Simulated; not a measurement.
# Charge states of V_O(1) in La₂O₃

An O vacancy (V_O(1)) in La₂O₃ (P3̄m1), in a supercell of 90 atoms. The total energies were computed with PBEsol. The number in brackets tells inequivalent sites apart, in the order of the run's input. Formation energies are given under La-rich conditions. The solid line is the lowest formation energy, dotted lines continue each charge state, and the slope is the charge.

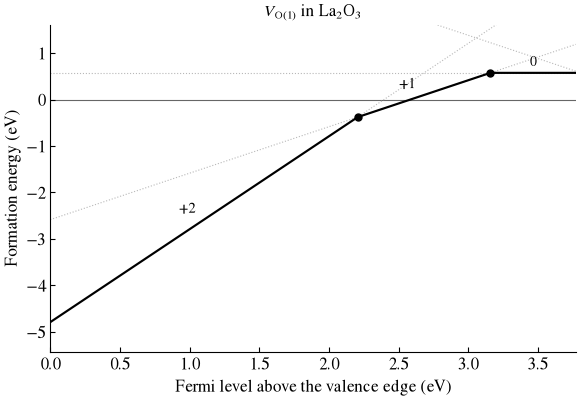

As the Fermi level rises through the gap, the lowest state goes +2 → +1 → 0. The transition levels are ε(+2/+1) = 2.21 eV and ε(+1/0) = 3.16 eV above the valence edge. ε(0/−1) lies less than 0.2 eV outside the gap, too little to rule it out inside. The formation energy is negative below about 2.6 eV; the crystal would take up the defect until the Fermi level leaves that range.

| charge state | formation energy at the valence edge (eV) | at the conduction edge (eV) |
| --- | --- | --- |
| +2 | −4.79 | 2.75 |
| +1 | −2.59 | 1.19 |
| 0 | 0.57 | 0.57 |
| −1 | 4.38 | 0.61 |

Charge states from +2 to −1 were run. Charged states carry corrections for the periodic images and the potential's zero, of up to 0.18 eV. The gap of 3.77 eV is that of PBEsol, which is as a rule too small; with a hybrid functional levels can move by an eV or more too. Each limit is set by that element alone; where another compound of these elements is stable, the true range is narrower.

Measured cost of this study's runs, whether or not they are used above, all on 8 threads of Arm Neoverse V1, shared host:

| run | level | formula | atoms | charge | k-mesh | cutoff | runs | wall time |
| --- | --- | --- | --- | --- | --- | --- | --- | --- |
| relaxation of atoms | PBEsol, spin-polarised | La36O53 | 89 | -1 | 1×1×1 | 420 eV | 1 | 14 min |
| relaxation of atoms | PBEsol | La36O53 | 89 | 0 | 1×1×1 | 420 eV | 1 | 2.8 min |
| relaxation of atoms | PBEsol, spin-polarised | La36O53 | 89 | +1 | 1×1×1 | 420 eV | 1 | 7.3 min |
| relaxation of atoms | PBEsol | La36O53 | 89 | +2 | 1×1×1 | 420 eV | 1 | 2.9 min |
| relaxation of atoms | PBEsol, spin-polarised | La36O53 | 89 | 0 | 1×1×1 | 420 eV | 1 | 16 min |
| relaxation of atoms | PBEsol | La2O3 | 5 in the unit cell | 0 | 1×1×1 | 420 eV | 1 | 41 s |
| SCF and bands | PBEsol | La2O3 | 5 | 0 | 8×8×5 | 420 eV | 2 | 3.2 to 3.4 s each |
| SCF and fields at the nuclei, from a saved state | PBEsol, spin-polarised | La36O53 | 89 | -1 | 2×2×2 | 420 eV | 1 | 7.6 min |
| SCF, from a saved state | PBEsol | La36O53 | 89 | 0 | 2×2×2 | 420 eV | 4 | 3.2 to 4.5 min each |
| SCF and fields at the nuclei, from a saved state | PBEsol, spin-polarised | La36O53 | 89 | +1 | 2×2×2 | 420 eV | 1 | 7.8 min |
| SCF, from a saved state | PBEsol | La36O53 | 89 | +2 | 2×2×2 | 420 eV | 1 | 4.3 min |
| SCF and fields at the nuclei, from a saved state | PBEsol, spin-polarised | La36O53 | 89 | 0 | 2×2×2 | 420 eV | 1 | 8.7 min |
| SCF | PBEsol | La2O3 | 90 | 0 | 2×2×2 | 420 eV | 1 | 96 s |
| place-levels (post-processing) | PBEsol | La36O53 | 89 | 0 | – | – | 1 | 0.8 s |

Each time is that of one step. Some steps read the files of earlier runs, which need not all be listed here.
